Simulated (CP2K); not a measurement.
**CH2F2 (difluoromethane) at HF/3-21G**

Aim: the vertical electron affinity of CH2F2 (difluoromethane) at HF/3-21G, from 2 runs. 

The results are computed with CP2K 2026.2.

2 further runs of the same task are left out: 2 that didn't finish.

**Measured values to compare with.**

NIST CCCBDB quotes, for the gas: dipole moment 1.97 D.

How close the calculation comes is told below.

## Step 1: Starting point

CH2F2: 5 atoms, total charge 0, spin state singlet. As SMILES, `FCF`. The shape is that of a PBE0-D4/def2-TZVP optimisation.

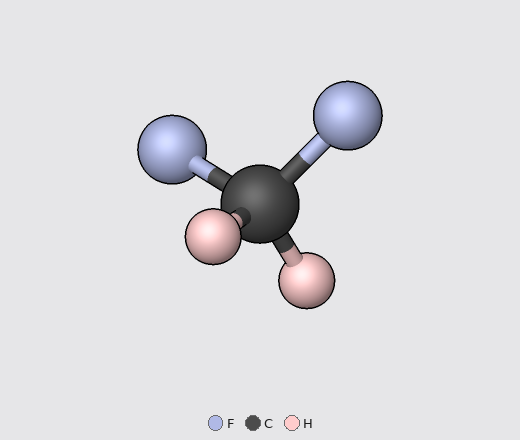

The structure, seen from a chosen angle (fluorine light blue, carbon dark grey, hydrogen pink).

## Step 2: The energy at HF/3-21G

File qs.inp:

```
&GLOBAL
   PROJECT qs
   RUN_TYPE ENERGY
   PRINT_LEVEL MEDIUM
&END GLOBAL
&FORCE_EVAL
   METHOD Quickstep
   &DFT
      BASIS_SET_FILE_NAME ./3_21g.basis
      POTENTIAL_FILE_NAME POTENTIAL
      &QS
         METHOD GAPW
         EPS_DEFAULT 1.0E-10
      &END QS
      &MGRID
         CUTOFF 280
         REL_CUTOFF 50
         NGRIDS 4
      &END MGRID
      &POISSON
         PERIODIC NONE
         POISSON_SOLVER WAVELET
      &END POISSON
      &SCF
         SCF_GUESS ATOMIC
         EPS_SCF 1.0E-06
         MAX_SCF 50
         &OT
            MINIMIZER DIIS
            PRECONDITIONER FULL_SINGLE_INVERSE
         &END OT
         &OUTER_SCF
            EPS_SCF 1.0E-06
            MAX_SCF 5
         &END OUTER_SCF
      &END SCF
      &XC
         &XC_FUNCTIONAL NONE
         &END XC_FUNCTIONAL
         &HF
            FRACTION 1
            &SCREENING
               EPS_SCHWARZ 1.0E-10
            &END SCREENING
            &MEMORY
               MAX_MEMORY 1050
            &END MEMORY
         &END HF
      &END XC
      &PRINT
         &MOMENTS
            PERIODIC F
            REFERENCE COM
            MAX_MOMENT 1
         &END MOMENTS
         &MO_CUBES
            NLUMO 5
            NHOMO -1
            WRITE_CUBE F
         &END MO_CUBES
         &LOWDIN ON
         &END LOWDIN
         &HIRSHFELD OFF
         &END HIRSHFELD
      &END PRINT
   &END DFT
   &SUBSYS
      &CELL
         ABC 12.2 12.2 12.2
         PERIODIC NONE
      &END CELL
      &COORD
         F     -1.073300     0.191200     0.698300
         C      0.010100    -0.016900    -0.082300
         F      1.090500    -0.179200     0.713200
         H     -0.142700    -0.932900    -0.659500
         H      0.165300     0.864200    -0.711100
      &END COORD
      &TOPOLOGY
         &CENTER_COORDINATES
         &END CENTER_COORDINATES
      &END TOPOLOGY
      &KIND F
         BASIS_SET 3-21G
         POTENTIAL ALL
         LEBEDEV_GRID 194
         RADIAL_GRID 100
      &END KIND
      &KIND C
         BASIS_SET 3-21G
         POTENTIAL ALL
         LEBEDEV_GRID 194
         RADIAL_GRID 100
      &END KIND
      &KIND H
         BASIS_SET 3-21G
         POTENTIAL ALL
         LEBEDEV_GRID 194
         RADIAL_GRID 100
      &END KIND
   &END SUBSYS
&END FORCE_EVAL
```

The run is started by

```
$ OMP_NUM_THREADS=1 cp2k.psmp -i qs.inp -o qs.out
```

What it wrote, shortened:

```text
CP2K| version string:                                       CP2K version 2026.2
[...]
 GLOBAL| Method name                                                        CP2K
[...]
 GLOBAL| Run type                                                         ENERGY
[...]
 DFT| Spin restricted Kohn-Sham (RKS) calculation                            RKS
 DFT| Multiplicity                                                             1
[...]
 DFT| Charge                                                                   0
[...]
 QS| Method:                                                                GAPW
[...]
 QS| Density cutoff [a.u.]:                                                140.0
[...]
 QS| Relative density cutoff [a.u.]:                                        25.0
[...]
                             - Atoms:                                          5
[...]
                             - Spherical basis functions:                     31
[...]
 Number of electrons:                                                         26
[...]
     1 OT DIIS     0.80E-01    2.4     0.98432238      -232.2930515248 -2.32E+02
[...]
    43 OT DIIS     0.80E-01    1.3     0.00000081      -236.6086399923 -9.81E-12
  *** SCF run converged in    43 steps ***
[...]
  Overlap energy of the core charge distribution:               0.00000162747443
  Self energy of the core charge distribution:               -241.06047390638633
  Core Hamiltonian energy:                                    -14.67998141377685
  Hartree energy:                                              60.36071038902053
  Exchange-correlation energy:                                  0.00000000000000
  Hartree-Fock Exchange energy:                               -26.03329734638037
[...]
                     Mulliken Population Analysis
 #  Atom  Element  Kind  Atomic population                           Net charge
       1     F        1          9.409946                             -0.409946
       2     C        2          5.563546                              0.436454
       3     F        1          9.409954                             -0.409954
       4     H        3          0.808260                              0.191740
       5     H        3          0.808294                              0.191706
 # Total charge                             26.000000                  0.000000
[...]
  Dipole moment [Debye]
    X=  0.4508228E-02 Y= -0.6963144E-01 Z= -0.2393133E+01  Total=      2.3941499
[...]
 HOMO - LUMO gap [eV] :   21.569800
 ENERGY| Total FORCE_EVAL ( QS ) energy [hartree]           -236.608639992326687
[...]
```

It took 2.2 min on 1 thread of Intel Xeon Platinum 8488C (Sapphire Rapids), shared host; peak memory 0.79 GiB.

## Step 3: The doublet anion, same level

File gas.inp:

```
&GLOBAL
   PROJECT gas
   RUN_TYPE ENERGY
   PRINT_LEVEL MEDIUM
&END GLOBAL

&FORCE_EVAL
   METHOD QUICKSTEP
   &DFT
      BASIS_SET_FILE_NAME ./3_21g.basis
      POTENTIAL_FILE_NAME POTENTIAL
      CHARGE -1
      MULTIPLICITY 2
      SPIN_POLARIZED T
      &QS
         METHOD GAPW
         EPS_DEFAULT 1.0E-10
      &END QS
      &MGRID
         CUTOFF 280
         REL_CUTOFF 50
         NGRIDS 4
      &END MGRID
      &POISSON
         PERIODIC NONE
         POISSON_SOLVER WAVELET
      &END POISSON
      &SCF
         SCF_GUESS ATOMIC
         EPS_SCF 1.0E-06
         MAX_SCF 30
         &OT ON
            MINIMIZER DIIS
            PRECONDITIONER FULL_ALL
         &END OT
         &OUTER_SCF
            EPS_SCF 1.0E-06
            MAX_SCF 5
         &END OUTER_SCF
      &END SCF
      &XC
         &XC_FUNCTIONAL NONE
         &END XC_FUNCTIONAL
         &HF
            FRACTION 1
            &SCREENING
               EPS_SCHWARZ 1.0E-10
               SCREEN_ON_INITIAL_P F
            &END SCREENING
            &INTERACTION_POTENTIAL
               POTENTIAL_TYPE COULOMB
            &END INTERACTION_POTENTIAL
            &MEMORY
               MAX_MEMORY 1050
            &END MEMORY
         &END HF
      &END XC
      &PRINT
         &MOMENTS
            PERIODIC F
            REFERENCE COM
            MAX_MOMENT 1
         &END MOMENTS
         &MO_CUBES
            NLUMO 1
            NHOMO -1
            WRITE_CUBE F
         &END MO_CUBES
         &LOWDIN ON
         &END LOWDIN
         &HIRSHFELD OFF
         &END HIRSHFELD
      &END PRINT
   &END DFT
   &SUBSYS
      &CELL
         ABC [angstrom] 12.2 12.2 12.2
         PERIODIC NONE
      &END CELL
      &COORD
         F     -1.073300     0.191200     0.698300
         C      0.010100    -0.016900    -0.082300
         F      1.090500    -0.179200     0.713200
         H     -0.142700    -0.932900    -0.659500
         H      0.165300     0.864200    -0.711100
      &END COORD
      &TOPOLOGY
         &CENTER_COORDINATES
         &END CENTER_COORDINATES
      &END TOPOLOGY
      &KIND F
         BASIS_SET 3-21G
         POTENTIAL ALL
         LEBEDEV_GRID 194
         RADIAL_GRID 100
      &END KIND
      &KIND C
         BASIS_SET 3-21G
         POTENTIAL ALL
         LEBEDEV_GRID 194
         RADIAL_GRID 100
      &END KIND
      &KIND H
         BASIS_SET 3-21G
         POTENTIAL ALL
         LEBEDEV_GRID 194
         RADIAL_GRID 100
      &END KIND
   &END SUBSYS
&END FORCE_EVAL
```

The run is started by

```
$ OMP_NUM_THREADS=1 cp2k.psmp -i gas.inp > gas.out 2>&1
```

What it wrote, shortened:

```text
CP2K| version string:                                       CP2K version 2026.2
[...]
 GLOBAL| Method name                                                        CP2K
[...]
 GLOBAL| Run type                                                         ENERGY
[...]
 DFT| Spin unrestricted (spin-polarized) Kohn-Sham calculation               UKS
 DFT| Multiplicity                                                             2
[...]
 DFT| Charge                                                                  -1
[...]
 QS| Method:                                                                GAPW
[...]
 QS| Density cutoff [a.u.]:                                                140.0
[...]
 QS| Relative density cutoff [a.u.]:                                        25.0
[...]
                             - Atoms:                                          5
[...]
                             - Spherical basis functions:                     31
[...]
 Number of electrons:                                                         14
[...]
     1 OT DIIS     0.15E+00    2.8     0.10956917      -233.2518315437 -2.33E+02
[...]
     9 OT DIIS     0.15E+00    1.8     0.00000095      -236.3546718826 -1.61E-06
  *** SCF run converged in     9 steps ***
[...]
  Overlap energy of the core charge distribution:               0.00000162747443
  Self energy of the core charge distribution:               -241.06047390638633
  Core Hamiltonian energy:                                    -14.02204794503605
  Hartree energy:                                              60.26166804521269
  Exchange-correlation energy:                                  0.00000000000000
  Hartree-Fock Exchange energy:                               -26.34598658842219
[...]
                     Mulliken Population Analysis
 #  Atom  Element  Kind  Atomic population (alpha,beta) Net charge  Spin moment
       1     F        1         4.733904     4.749006    -0.482910    -0.015102
       2     C        2         2.693764     2.721899     0.584337    -0.028134
       3     F        1         4.733905     4.749011    -0.482915    -0.015106
       4     H        3         0.918767     0.390148    -0.308915     0.528619
       5     H        3         0.919661     0.389937    -0.309597     0.529724
 # Total charge and spin       14.000000    13.000000    -1.000000     1.000000
[...]
 HOMO - LUMO gap [eV] :   22.213074
 ENERGY| Total FORCE_EVAL ( QS ) energy [hartree]           -236.354671882557824
[...]
```

It took 2.4 min on 1 thread of Intel Xeon Platinum 8488C (Sapphire Rapids), shared host; peak memory 0.83 GiB.

## Step 4: What came out

Level: HF/3-21G.

| quantity | value |
| --- | --- |
| singlet CH2F2: total energy | -236.60864 Eh |
| singlet CH2F2: dipole moment | 2.39 D |
| singlet CH2F2: HOMO energy | -14.19 eV |
| singlet CH2F2: LUMO energy | 7.38 eV |
| singlet CH2F2: HOMO–LUMO gap | 21.57 eV |
| doublet anion: total energy | -236.35467 Eh |
| doublet anion: HOMO energy (highest over α and β) | 6.42 eV |
| doublet anion: LUMO energy (lowest over α and β) | 15.52 eV |
| doublet anion: ⟨S²⟩ | 0.764 |
| vertical electron affinity (to the doublet anion) | -6.911 eV |

**Reading.** The anion lies 6.91 eV (159 kcal/mol) above the neutral: the electron isn't bound at this level, and such a value depends on the basis. Without diffuse functions anions come out too high. Hartree–Fock misses the correlation that binds many anions. At HF/3-21G: Experiment gives 1.97 D for the dipole moment (NIST CCCBDB), so the computed value is 0.42 D (22 %) too high. The HOMO (doublet anion) lies at positive energy, 6.42 eV: the electron is unbound at this level or held by a compact basis; values depend on the basis.
